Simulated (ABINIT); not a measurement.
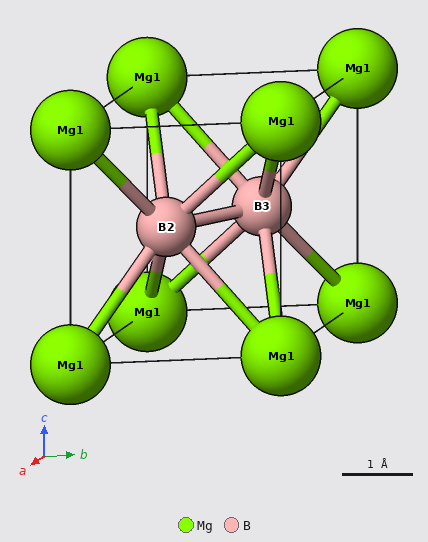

The structure (ball-and-stick view of the cell of the calculation, seen slightly off an axis; atoms are numbered from 1 in the order of the input). An atom can appear more than once, as a periodic image.

# Optical-spectrum calculation, with input and output: MgB₂ (part 1 of 2)

The run: optical-spectrum calculation of MgB₂ (3 atoms in the cell). Method and program: Kohn-Sham DFT of a periodic cell, PBE, PseudoDojo NC SR PBE v0.4.1 standard, no spin polarisation (ABINIT 10.8.3).

The structure derives from an entry of the Crystallography Open Database.

Output
```
.Version 10.8.3 of ABINIT
 DATASET    1 : space group P6/m m m (#191); Bravais hP (primitive hexag.)
================================================================================
 Values of the parameters that define the memory need for DATASET  1.
     intxc =       0    ionmov =       0      iscf =       7    lmnmax =       4
     lnmax =       4     mgfft =      40  mpssoang =       2    mqgrid =    3001
     natom =       3  nloc_mem =       1    nspden =       1   nspinor =       1
    nsppol =       1      nsym =      24    n1xccc =    2501    ntypat =       2
    occopt =       3   xclevel =       2
       mpw =        2384          nfft =       51840          nkpt =          76
================================================================================
================================================================================

 DATASET    2 : space group P6/m m m (#191); Bravais hP (primitive hexag.)
================================================================================
 Values of the parameters that define the memory need for DATASET  2.
     intxc =       0    ionmov =       0      iscf =      -3    lmnmax =       4
     lnmax =       4     mgfft =      40  mpssoang =       2    mqgrid =    3001
     natom =       3  nloc_mem =       1    nspden =       1   nspinor =       1
    nsppol =       1      nsym =      24    n1xccc =    2501    ntypat =       2
    occopt =       3   xclevel =       2
       mpw =        2384          nfft =       51840          nkpt =          76
================================================================================
================================================================================

 DATASET    3 : space group P6/m m m (#191); Bravais hP (primitive hexag.)
================================================================================
 Values of the parameters that define the memory need for DATASET  3.
     intxc =       0    ionmov =       0      iscf =       7    lmnmax =       4
     lnmax =       4     mgfft =      40  mpssoang =       2    mqgrid =    3001
     natom =       3  nloc_mem =       1    nspden =       1   nspinor =       1
    nsppol =       1      nsym =      24    n1xccc =    2501    ntypat =       2
    occopt =       3   xclevel =       2
       mpw =        2384          nfft =       51840          nkpt =          76
================================================================================
================================================================================

--------------------------------------------------------------------------------
------------- Echo of variables that govern the present computation ------------
--------------------------------------------------------------------------------
 -outvars: echo values of preprocessed input variables --------
            acell      1.8897261259E+00  1.8897261259E+00  1.8897261259E+00 Bohr
              amu      2.43050000E+01  1.08110000E+01
             ecut      4.00000000E+01 Hartree
           getden1          0
           getden2          1
           getden3          0
           getwfk1          0
           getwfk2          0
           getwfk3          2
             iscf1          7
             iscf2         -3
             iscf3          7
              ixc          11
           jdtset        1    2    3
                       outvar_i_n : Printing only first  50 k-points.
         kptrlatt       12    0    0      0   12    0      0    0    8
          kptrlen      5.32600411E+01
            natom           3
            nband1         12
            nband2         18
            nband3         14
           nbdbuf1          0
           nbdbuf2          4
           nbdbuf3          0
           ndtset           3
            ngfft          36      36      40
             nkpt          76
            nstep1         80
            nstep2        120
            nstep3         80
             nsym          24
           ntypat           2
                       prtocc : prtvol=0, do not print more k-points.
                       prtocc : prtvol=0, do not print more k-points.
                       prtocc : prtvol=0, do not print more k-points.
           occopt           3
        optdriver1          0
        optdriver2          0
        optdriver3          8
           prtden1          1
           prtden2          0
           prtden3          1
        prtebands           0
           prteig           0
           prtevk1          0
           prtevk2          0
           prtevk3          1
            prtwf1          0
            prtwf2          1
            prtwf3          1
            rprim      3.0850000000E+00  0.0000000000E+00  0.0000000000E+00
                      -1.5425000000E+00  2.6716883707E+00  0.0000000000E+00
                       0.0000000000E+00  0.0000000000E+00  3.5230000000E+00
           shiftk      0.00000000E+00  0.00000000E+00  5.00000000E-01
          spgroup         191
           tolvrs1     1.00000000E-12
           tolvrs2     0.00000000E+00
           tolvrs3     0.00000000E+00
           tolwfr1     0.00000000E+00
           tolwfr2     1.00000000E-12
           tolwfr3     0.00000000E+00
           tsmear      1.83746611E-03 Hartree
            typat      1  2  2
         wfk_task1          0
         wfk_task2          0
         wfk_task3          7
                       outvars : Printing only first  50 k-points.
           xangst      0.0000000000E+00  0.0000000000E+00  0.0000000000E+00
                       1.5425000000E+00  8.9056279023E-01  1.7615000000E+00
                      -1.7916985633E-17  1.7811255805E+00  1.7615000000E+00
            xcart      0.0000000000E+00  0.0000000000E+00  0.0000000000E+00
                       2.9149025492E+00  1.6829197715E+00  3.3287525708E+00
                      -3.3858195847E-17  3.3658395429E+00  3.3287525708E+00
             xred      0.0000000000E+00  0.0000000000E+00  0.0000000000E+00
                       6.6666666667E-01  3.3333333333E-01  5.0000000000E-01
                       3.3333333333E-01  6.6666666667E-01  5.0000000000E-01
            znucl       12.00000    5.00000

================================================================================

 chkinp: Checking input parameters for consistency, jdtset=   1.

 chkinp: Checking input parameters for consistency, jdtset=   2.

 chkinp: Checking input parameters for consistency, jdtset=   3.

================================================================================
== DATASET  1 ==================================================================

--- !DatasetInfo
iteration_state: {dtset: 1, }
dimensions: {natom: 3, nkpt: 76, mband: 12, nsppol: 1, nspinor: 1, nspden: 1, mpw: 2384, }
cutoff_energies: {ecut:  40.0, pawecutdg:  -1.0, }
electrons: {nelect:   1.60000000E+01, charge:   0.00000000E+00, occopt:   3.00000000E+00, tsmear:   1.83746611E-03, }
meta: {optdriver: 0, ionmov: 0, optcell: 0, iscf: 7, paral_kgb: 0, }
...

 Exchange-correlation functional for the present dataset will be:
  GGA: Perdew-Burke-Ernzerhof functional - ixc=11
  J.P.Perdew, K.Burke, M.Ernzerhof, PRL 77, 3865 (1996)

 Real(R)+Recip(G) space primitive vectors, cartesian coordinates (Bohr,Bohr^-1):
 R(1)=  5.8298051  0.0000000  0.0000000  G(1)=  0.1715323  0.0990342  0.0000000
 R(2)= -2.9149025  5.0487593  0.0000000  G(2)=  0.0000000  0.1980685  0.0000000
 R(3)=  0.0000000  0.0000000  6.6575051  G(3)=  0.0000000  0.0000000  0.1502064
 Unit cell volume ucvol=  1.9595223E+02 bohr^3
 Angles (23,13,12)=  9.00000000E+01  9.00000000E+01  1.20000000E+02 degrees

 getcut: wavevector=  0.0000  0.0000  0.0000  ngfft=  36  36  40
         ecut(hartree)=     40.000   => boxcut(ratio)=   2.11034

--- Pseudopotential description ------------------------------------------------
- pspini: atom type   1  psp file is ./Mg.upf
  12.00000  10.00000  171031                  znucl, zion, pspdat
12 -101130 1 -1 1510                          pspcod,pspxc,lmax,lloc,mmax
     nproj     2     2

- pspini: atom type   2  psp file is ./B.upf
   5.00000   3.00000  171031                  znucl, zion, pspdat
12 -101130 1 -1 1534                          pspcod,pspxc,lmax,lloc,mmax
     nproj     2     2

   2.56093207E+02                                ecore*ucvol(ha*bohr**3)
--------------------------------------------------------------------------------

================================================================================

--- !BeginCycle
iteration_state: {dtset: 1, }
solver: {iscf: 7, nstep: 80, nline: 4, wfoptalg: 0, }
tolerances: {tolvrs: 1.00E-12, }
...

     iter   Etot(hartree)      deltaE(h)  residm     vres2
 ETOT  1  -65.214161012005    -6.521E+01 1.073E-01 6.301E+02
 ETOT  2  -65.291254898530    -7.709E-02 1.301E-02 7.579E+00
 ETOT  3  -65.291807683582    -5.528E-04 2.030E-03 4.246E-01
 ETOT  4  -65.291837498260    -2.981E-05 1.962E-03 5.195E-03
 ETOT  5  -65.291837907162    -4.089E-07 1.533E-03 4.010E-04
 ETOT  6  -65.291837953461    -4.630E-08 1.485E-03 8.366E-06
 ETOT  7  -65.291837954214    -7.526E-10 5.923E-04 2.555E-07
 ETOT  8  -65.291837954252    -3.791E-11 3.889E-04 6.861E-10
 ETOT  9  -65.291837954255    -3.041E-12 1.289E-04 1.708E-12
 ETOT 10  -65.291837954251     3.482E-12 7.553E-05 1.389E-14

 At SCF step   10       vres2   =  1.39E-14 < tolvrs=  1.00E-12 =>converged.

 Cartesian components of stress tensor (hartree/bohr^3)
  sigma(1 1)=  6.30124134E-05  sigma(3 2)=  0.00000000E+00
  sigma(2 2)=  6.30124132E-05  sigma(3 1)=  0.00000000E+00
  sigma(3 3)= -2.32478920E-06  sigma(2 1)=  0.00000000E+00

--- !ResultsGS
iteration_state: {dtset: 1, }
comment   : Summary of ground state results
lattice_vectors:
- [  5.8298051,   0.0000000,   0.0000000, ]
- [ -2.9149025,   5.0487593,   0.0000000, ]
- [  0.0000000,   0.0000000,   6.6575051, ]
lattice_lengths: [   5.82981,    5.82981,    6.65751, ]
lattice_angles: [ 90.000,  90.000, 120.000, ] # degrees, (23, 13, 12)
lattice_volume:   1.9595223E+02
convergence: {deltae:  3.482E-12, res2:  1.389E-14, residm:  7.553E-05, diffor: null, }
etotal    :  -6.52918380E+01
entropy   :   0.00000000E+00
fermie    :   2.52556346E-01
cartesian_stress_tensor: # hartree/bohr^3
- [  6.30124134E-05,   0.00000000E+00,   0.00000000E+00, ]
- [  0.00000000E+00,   6.30124132E-05,   0.00000000E+00, ]
- [  0.00000000E+00,   0.00000000E+00,  -2.32478920E-06, ]
pressure_GPa:  -1.2131E+00
xred      :
- [  0.0000E+00,   0.0000E+00,   0.0000E+00, Mg]
- [  6.6667E-01,   3.3333E-01,   5.0000E-01,  B]
- [  3.3333E-01,   6.6667E-01,   5.0000E-01,  B]
cartesian_forces: # hartree/bohr
- [ -7.69792808E-30,  -4.44440085E-30,  -0.00000000E+00, ]
- [ -7.69792808E-30,   2.22220043E-29,  -0.00000000E+00, ]
- [  1.53958562E-29,  -1.77776034E-29,  -0.00000000E+00, ]
force_length_stats: {min:   8.88880170E-30, max:   2.35175588E-29, mean:   1.86413064E-29, }
...

 Integrated electronic density in atomic spheres:
 ------------------------------------------------
 Atom  Sphere_radius  Integrated_density
    1        2.00000          8.35635466
    2        2.00000          2.64447846
    3        2.00000          2.64447846
================================================================================

 ----iterations are completed or convergence reached----
```
